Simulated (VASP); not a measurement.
# Lattice of MnAs across functionals and dispersion corrections

Which functional gives the lattice of MnAs as experiment finds it, and is a dearer one worth its cost? The levels: LDA, PBEsol, PBE, r2SCAN, PBE + D3(BJ), r2SCAN + rVV10, optB88-vdW and vdW-DF-cx. LASPH is on for some levels and off for others; the table marks which. The start is a cell from a database of measured crystal structures.

Method: LDA, spin-polarised from a ferromagnetic start; plane waves and PAW (Mn_pv, As), in the first sound run; inputs show where later runs differ, in VASP 6.6.1.

The experiments to compare with:

“Local Symmetry Deviation from the Average Structure of MnAs Revealed by Pair Distribution Function” (2024, pmc:11337163) reports for MnAs, hexagonal NiAs-type (alpha), by synchrotron powder XRD, Rietveld (phase-pure powder from solid-state synthesis, 298 K): lattice constant a (a of hexagonal cell) 3.72132 ± 3e-05 Å [room-temperature average structure; PDF shows local orthorhombic distortion]; lattice constant c (c of hexagonal cell) 5.70548 ± 2e-05 Å [room-temperature average structure; PDF shows local orthorhombic distortion].

Report form: the programs' logs are mostly left out.

The database entry behind the starting cell differs from later determinations by our own check (0.1 to 0.3 % short, probably kX units), so it need not match the best structure at ambient conditions.

## 1. Set-up

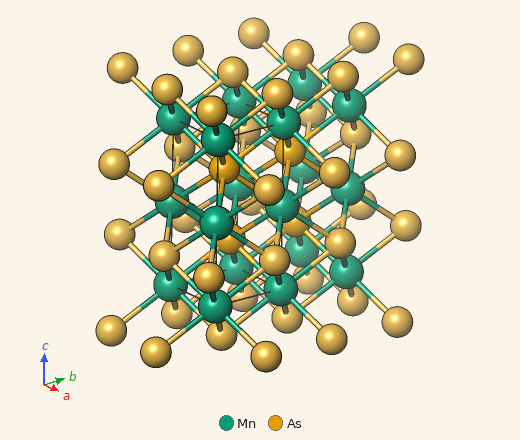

The cell as given, slightly off an axis (manganese teal, arsenic orange). 1×2×1 cells are drawn. Some periodic images of atoms are drawn too.

As a file:

```cif
data_structure
_symmetry_space_group_name_H-M 'P 1'
_symmetry_Int_Tables_number 1
_cell_length_a 3.7100
_cell_length_b 3.7100
_cell_length_c 5.6910
_cell_angle_alpha 90.000
_cell_angle_beta 90.000
_cell_angle_gamma 120.000
_cell_volume 67.84
loop_
_atom_site_label
_atom_site_type_symbol
_atom_site_fract_x
_atom_site_fract_y
_atom_site_fract_z
_atom_site_occupancy
Mn1 Mn 0.00000 0.00000 0.00000 1
Mn2 Mn 0.00000 0.00000 0.50000 1
As3 As 0.33333 0.66667 0.25000 1
As4 As 0.66667 0.33333 0.75000 1
```

## 2. Relaxation with LDA

Properties are meant for the cell that this level of theory prefers, so cell and atoms are relaxed first (ISIF = 3) until forces and stress are small; EDIFFG sets the threshold. LDA, the lowest rung, knows the local density alone.

Input file INCAR:

```
SYSTEM = MnAs
PREC = Accurate
ENCUT = 520
EDIFF = 1E-06
NELM = 100
ISMEAR = -1
SIGMA = 0.05
LREAL = .FALSE.
ALGO = Normal
GGA = CA
NBANDS = 26
ISPIN = 2
MAGMOM = 4 4 0 0
LMAXMIX = 4
LORBIT = 11
LWAVE = .FALSE.
LCHARG = .FALSE.
KPAR = 4
IBRION = 2
NSW = 60
ISIF = 3
EDIFFG = -0.01
```

Input file POSCAR:

```
MnAs
1.0
    3.7100000000      0.0000000000      0.0000000000
   -1.8550000000      3.2129542480      0.0000000000
    0.0000000000      0.0000000000      5.6910000000
Mn As
2 2
Direct
    0.0000000000      0.0000000000      0.0000000000
    0.0000000000      0.0000000000      0.5000000000
    0.3333333333      0.6666666667      0.2500000000
    0.6666666667      0.3333333333      0.7500000000
```

Input file KPOINTS:

```
Automatic mesh
0
Gamma
6 6 4
0 0 0
```

PAW data sets: Mn_pv and As (PBE family, release 64).

On the command line:

```
$ mpirun -np 4 vasp_std
```

Elapsed: 46 s, on 4 MPI ranks of Intel Xeon 6975P-C (Granite Rapids), shared host; peak memory 0.87 GiB.

The magnetic state follows from one typed start and may not be the lowest. The k-mesh is coarse for a metal. The PAW data sets were made with PBE, though LDA sets exist; this is a small mismatch. After so large a change of volume the plane waves of the start cell no longer fit, so the final stress carries a basis-set error. The run keeps the 24 symmetry operations of its start, so it cannot find a distortion of lower symmetry.

Relaxation path:

| step | energy less that of the first step (eV) | largest force (eV/Å) | pressure (GPa) | volume (Å³) |
| --- | --- | --- | --- | --- |
| 1 | 0.0000 | 0.0000 | -14.26 | 67.84 |
| 2 | -0.7165 | 0.0000 | 4.39 | 54.07 |
| 3 | -0.7348 | 0.0000 | -0.31 | 55.56 |
| 4 | -0.7347 | 0.0000 | 0.40 | 55.33 |
| 5 | -0.7359 | 0.0000 | -0.27 | 55.60 |
| 6 | -0.7360 | 0.0000 | -0.51 | 55.69 |
| 7 | -0.7367 | 0.0000 | -0.28 | 55.63 |
| 8 | -0.7369 | 0.0000 | -0.08 | 55.58 |

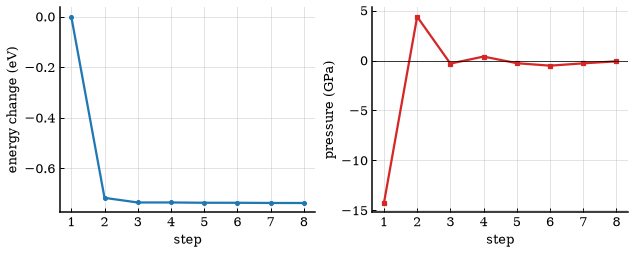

Energy and pressure along the relaxation.

| conventional cell, symmetrised | before | after | change |
| --- | --- | --- | --- |
| a (Å) | 3.710 | 3.503 | -5.6 % |
| b (Å) | 3.710 | 3.503 | -5.6 % |
| c (Å) | 5.691 | 5.231 | -8.1 % |
| volume (Å³/atom) | 16.96 | 13.90 | -18.1 % |

The relaxed structure:

```cif
data_structure
_symmetry_space_group_name_H-M 'P 1'
_symmetry_Int_Tables_number 1
_cell_length_a 3.5026
_cell_length_b 3.5026
_cell_length_c 5.2314
_cell_angle_alpha 90.000
_cell_angle_beta 90.000
_cell_angle_gamma 120.000
_cell_volume 55.58
loop_
_atom_site_label
_atom_site_type_symbol
_atom_site_fract_x
_atom_site_fract_y
_atom_site_fract_z
_atom_site_occupancy
Mn1 Mn 0.00000 0.00000 0.00000 1
Mn2 Mn 0.00000 0.00000 0.50000 1
As3 As 0.33333 0.66667 0.25000 1
As4 As 0.66667 0.33333 0.75000 1
```

This step gave:

```
electrons                                         : 36
bands                                             : 26
irreducible k-points                              : 21
symmetry operations                               : 24
free energy (TOTEN)                               : -31.77 eV
energy at zero smearing                           : -31.75 eV
Fermi energy                                      : 8.547 eV
pressure                                          : -0.08033 GPa
moment of the cell, from the last line of the log : 3.596 μB
metallic                                          : yes
SCF cycles over all ionic steps                   : 74
```

Spin moment in the PAW sphere by atom:

| atom | spin moment in the PAW sphere (μB) |
| --- | --- |
| Mn1 | 1.82 |
| Mn2 | 1.82 |
| As3 | -0.06 |
| As4 | -0.06 |

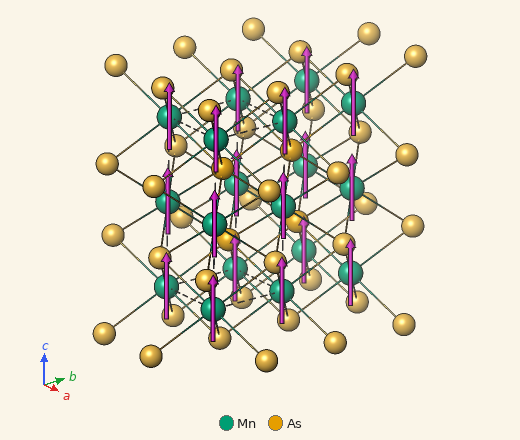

Spin moment in the PAW sphere as arrows, the longest 1.82 μB. Up and down stand for the sign. Arrows give size and sign along the axis of quantisation, drawn up and down the page. 1×2×1 cells are drawn. Some periodic images of atoms are drawn too.

It ends with forces that vanish by symmetry and a pressure of -0.08 GPa. The volume lies -18.1 % from that of the database's start, which holds the thermal and zero-point expansion of its experiment. That is far more than a functional's usual error. The conventional cell has a = 3.503 and c = 5.231 Å. The largest moment is 1.82 μB.

## 3. Relaxation with PBEsol

This step: PBEsol, spin-polarised from a ferromagnetic start; plane waves and PAW (Mn_pv, As) (VASP 6.6.1).

PBEsol restores the gradient expansion of exchange and is tuned for the cells of solids.

Edit INCAR of step 2 so:

```diff
@@ -9,3 +9,3 @@
 ALGO = Normal
-GGA = CA
+GGA = PS
 NBANDS = 26
```

POSCAR is that of step 2.

KPOINTS is that of step 2.

On the command line:

```
$ mpirun -np 4 vasp_std
```

Run time: 52 s. Hardware: 4 MPI ranks; peak memory 0.98 GiB; 3.4 min of CPU time.

LASPH is off, so gradient terms of the non-spherical density inside the spheres are left out; for open d or f shells this can shift gaps and moments. The PAW data sets were made with PBE, which is usual practice but a small mismatch for other functionals.

Relaxation path:

| step | energy less that of the first step (eV) | largest force (eV/Å) | pressure (GPa) | volume (Å³) |
| --- | --- | --- | --- | --- |
| 1 | 0.0000 | 0.0000 | -8.58 | 67.84 |
| 2 | -0.2573 | 0.0000 | 0.43 | 59.31 |
| 3 | -0.2576 | 0.0000 | 0.06 | 59.53 |
| 4 | -0.2587 | 0.0000 | 0.01 | 59.57 |
| 5 | -0.2595 | 0.0000 | -0.06 | 59.61 |
| 6 | -0.2596 | 0.0000 | -0.11 | 59.62 |
| 7 | -0.2596 | 0.0000 | 0.13 | 59.50 |
| 8 | -0.2596 | 0.0000 | 0.00 | 59.56 |

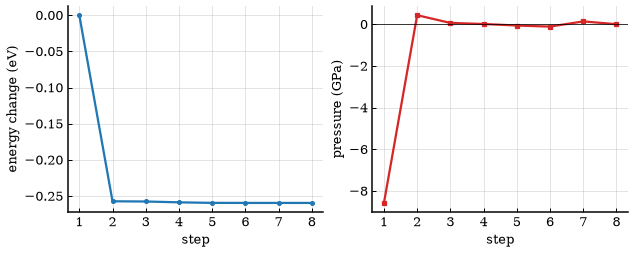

Energy and pressure along the relaxation.

| conventional cell, symmetrised | before | after | change |
| --- | --- | --- | --- |
| a (Å) | 3.710 | 3.585 | -3.4 % |
| b (Å) | 3.710 | 3.585 | -3.4 % |
| c (Å) | 5.691 | 5.353 | -5.9 % |
| volume (Å³/atom) | 16.96 | 14.89 | -12.2 % |

Final coordinates:

```xyz
4
Lattice="3.5845 0.0000 0.0000 -1.7923 3.1043 0.0000 0.0000 0.0000 5.3527" Properties=species:S:1:pos:R:3 pbc="T T T"
Mn    0.0000    0.0000    0.0000
Mn    0.0000    0.0000    2.6763
As    0.0000    2.0695    1.3382
As    1.7923    1.0348    4.0145
```

Numbers from this step:

| Quantity | Value |
| --- | --- |
| free energy (TOTEN) | -30.53 eV |
| energy at zero smearing | -30.51 eV |
| Fermi energy | 8.011 eV |
| pressure | 7.88e-4 GPa |
| moment of the cell, from the last line of the log | 5.078 μB |
| SCF cycles over all ionic steps | 70 |

Spin moment in the PAW sphere by atom:

| atom | spin moment in the PAW sphere (μB) |
| --- | --- |
| Mn1 | 2.58 |
| Mn2 | 2.58 |
| As3 | -0.09 |
| As4 | -0.09 |

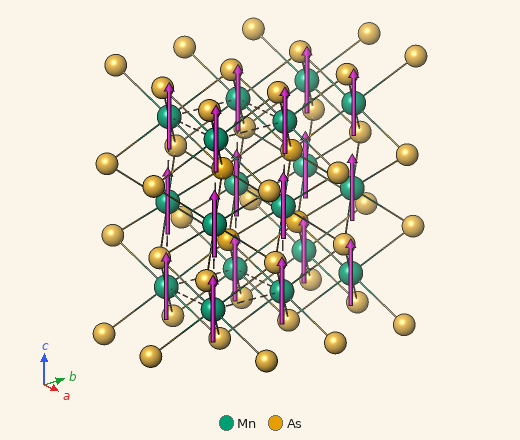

Spin moment in the PAW sphere as arrows, the longest 2.58 μB. Up and down stand for the sign. Arrows give size and sign along the axis of quantisation, drawn up and down the page. 1×2×1 cells are drawn. Some periodic images of atoms are drawn too.

It ends at 14.89 Å³/atom, -12.2 % from the start, with 0.00 GPa left. The conventional cell has a = 3.585 and c = 5.353 Å. The largest moment is 2.58 μB. That is far more than a functional's usual error.

## 4. Relaxation with PBE

This step: PBE, spin-polarised from a ferromagnetic start; plane waves and PAW (Mn_pv, As) (VASP 6.6.1).

PBE, the usual starting point, adds the gradient of the density.

Edit INCAR of step 3 so:

```diff
@@ -9,3 +9,3 @@
 ALGO = Normal
-GGA = PS
+GGA = PE
 NBANDS = 26
```

POSCAR is that of step 3.

KPOINTS is that of step 3.

On the command line:

```
$ mpirun -np 4 vasp_std
```

Run time: 34 s. Hardware: 4 MPI ranks; peak memory 0.98 GiB.

The steps of the relaxation:

| step | energy less that of the first step (eV) | largest force (eV/Å) | pressure (GPa) | volume (Å³) |
| --- | --- | --- | --- | --- |
| 1 | 0.0000 | 0.0000 | -3.41 | 67.84 |
| 2 | -0.0430 | 0.0000 | -0.06 | 64.35 |
| 3 | -0.0431 | 0.0000 | 0.09 | 64.23 |
| 4 | -0.0433 | 0.0000 | 0.03 | 64.28 |
| 5 | -0.0435 | 0.0000 | -0.01 | 64.38 |

| conventional cell, symmetrised | before | after | change |
| --- | --- | --- | --- |
| a (Å) | 3.710 | 3.669 | -1.1 % |
| b (Å) | 3.710 | 3.669 | -1.1 % |
| c (Å) | 5.691 | 5.523 | -3.0 % |
| volume (Å³/atom) | 16.96 | 16.09 | -5.1 % |

The relaxed structure:

```xyz
4
Lattice="3.6687 0.0000 0.0000 -1.8343 3.1772 0.0000 0.0000 0.0000 5.5231" Properties=species:S:1:pos:R:3 pbc="T T T"
Mn    0.0000    0.0000    0.0000
Mn    0.0000    0.0000    2.7616
As    0.0000    2.1181    1.3808
As    1.8343    1.0591    4.1423
```

Spin moment in the PAW sphere by atom:

| atom | spin moment in the PAW sphere (μB) |
| --- | --- |
| Mn1 | 3.00 |
| Mn2 | 3.00 |
| As3 | -0.12 |
| As4 | -0.12 |

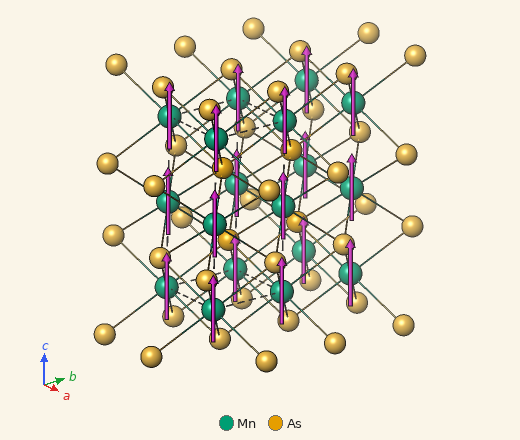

Spin moment in the PAW sphere as arrows, the longest 3.00 μB. Up and down stand for the sign. Arrows give size and sign along the axis of quantisation, drawn up and down the page. 1×2×1 cells are drawn. Some periodic images of atoms are drawn too.

It ends at 16.09 Å³/atom, -5.1 % from the start, with -0.01 GPa left. The conventional cell has a = 3.669 and c = 5.523 Å. Against its usual tendency, PBE gives a cell smaller than the listed one. The largest moment is 3.00 μB.

## 5. Relaxation with r2SCAN

This step: r2SCAN, spin-polarised from a ferromagnetic start; plane waves and PAW (Mn_pv, As) (VASP 6.6.1).

r2SCAN adds the kinetic-energy density, costs more than a GGA and is run with LASPH.

Edit INCAR of step 4 so:

```diff
@@ -9,3 +9,4 @@
 ALGO = Normal
-GGA = PE
+METAGGA = R2SCAN
+LASPH = .TRUE.
 NBANDS = 26
```

POSCAR is that of step 4.

KPOINTS is that of step 4.

On the command line:

```
$ mpirun -np 4 vasp_std
```

Run time: 3.2 min. Hardware: 4 MPI ranks; peak memory 1.1 GiB.

The steps of the relaxation:

| step | energy less that of the first step (eV) | largest force (eV/Å) | pressure (GPa) | volume (Å³) |
| --- | --- | --- | --- | --- |
| 1 | 0.0000 | 0.0000 | 1.13 | 67.84 |
| 2 | -0.0061 | 0.0000 | -0.02 | 69.02 |
| 3 | -0.0062 | 0.0000 | -0.19 | 69.22 |
| 4 | -0.0062 | 0.0000 | -0.16 | 69.18 |
| 5 | -0.0067 | 0.0000 | -0.13 | 69.07 |
| 6 | -0.0071 | 0.0000 | -0.07 | 68.96 |
| 7 | -0.0071 | 0.0000 | 0.09 | 68.73 |
| 8 | -0.0072 | 0.0000 | -0.01 | 68.86 |

| conventional cell, symmetrised | before | after | change |
| --- | --- | --- | --- |
| a (Å) | 3.710 | 3.751 | +1.1 % |
| b (Å) | 3.710 | 3.751 | +1.1 % |
| c (Å) | 5.691 | 5.650 | -0.7 % |
| volume (Å³/atom) | 16.96 | 17.21 | +1.5 % |

Final coordinates:

```
Mn As
1.0
     3.75123    0.00000    0.00000
    -1.87562    3.24866    0.00000
     0.00000    0.00000    5.65048
Mn As
2 2
Cartesian
  0.0000 0.0000 0.0000
  0.0000 0.0000 2.8252
  0.0000 2.1658 1.4126
  1.8756 1.0829 4.2379
```

Spin moment in the PAW sphere by atom:

| atom | spin moment in the PAW sphere (μB) |
| --- | --- |
| Mn1 | 3.71 |
| Mn2 | 3.71 |
| As3 | -0.18 |
| As4 | -0.18 |

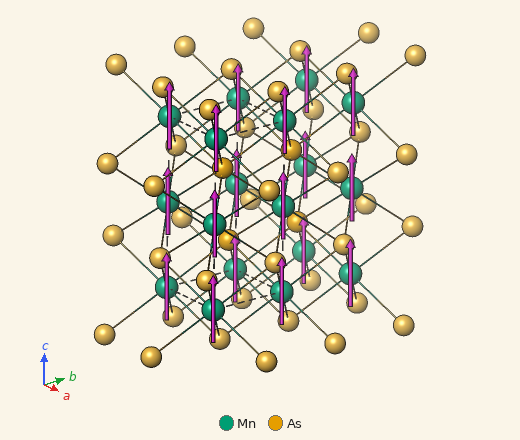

Spin moment in the PAW sphere as arrows, the longest 3.71 μB. Up and down stand for the sign. Arrows give size and sign along the axis of quantisation, drawn up and down the page. 1×2×1 cells are drawn. Some periodic images of atoms are drawn too.

It ends at 17.21 Å³/atom, +1.5 % from the start, with -0.01 GPa left. The conventional cell has a = 3.751 and c = 5.650 Å. The largest moment is 3.71 μB.

## 6. Relaxation with PBE + D3(BJ)

This step: PBE with D3(BJ), spin-polarised from a ferromagnetic start; plane waves and PAW (Mn_pv, As) (VASP 6.6.1).

A dispersion term adds the long-range attraction that semilocal functionals lack. D3 with Becke-Johnson damping keeps a finite attraction at short range.

Edit INCAR of step 5 so:

```diff
@@ -9,4 +9,4 @@
 ALGO = Normal
-METAGGA = R2SCAN
-LASPH = .TRUE.
+GGA = PE
+IVDW = 12
 NBANDS = 26
```

POSCAR is that of step 5.

KPOINTS is that of step 5.

On the command line:

```
$ mpirun -np 4 vasp_std
```

Elapsed: 35 s, on 4 MPI ranks; peak memory 1 GiB.

It ends at 15.17 Å³/atom, -10.5 % from the start, with -0.08 GPa left. The conventional cell has a = 3.601 and c = 5.403 Å. The largest moment is 2.70 μB. Against plain PBE, the dispersion term moves a by -1.8 % and c by -2.2 %.

## 7. Relaxation with r2SCAN + rVV10

This step: r2SCAN with rVV10, spin-polarised from a ferromagnetic start; plane waves and PAW (Mn_pv, As) (VASP 6.6.1).

LUSE_VDW switches on a nonlocal correlation term for dispersion.

Edit INCAR of step 6 so:

```diff
@@ -9,4 +9,8 @@
 ALGO = Normal
-GGA = PE
-IVDW = 12
+METAGGA = R2SCAN
+LUSE_VDW = .TRUE.
+IVDW_NL = 2
+BPARAM = 11.95
+CPARAM = 0.0093
+LASPH = .TRUE.
 NBANDS = 26
```

POSCAR is that of step 6.

KPOINTS is that of step 6.

On the command line:

```
$ mpirun -np 4 vasp_std
```

Run time: 4.5 min. Hardware: 4 MPI ranks; peak memory 1.6 GiB; 18 min of CPU time.

It ends at 16.97 Å³/atom, +0.1 % from the start, with -0.01 GPa left. The conventional cell has a = 3.736 and c = 5.615 Å. The largest moment is 3.66 μB. Against plain r2SCAN, the dispersion term moves a by -0.4 % and c by -0.6 %.

(Continued in part 2 of 2.)

[Lines on the potential files, build, host, timing and source positions are cut from VASP's logs without a mark.]

[Logs are printed without paths, hosts, clocks, repeated set-up lines and the standing remarks that a program may print on its own settings, such as how far it seeks lower states.]

[Hosts, paths, dates, database ids (printed as entryN), source tags and the programs' standing remarks are cut or masked in the printed files.]

[A measured line is paired with the nearest computed mode of its activity, which favours agreement.]

[In band tables of VASP the shares of atoms and orbitals are scaled to a sum of 1 inside the atoms' spheres.]
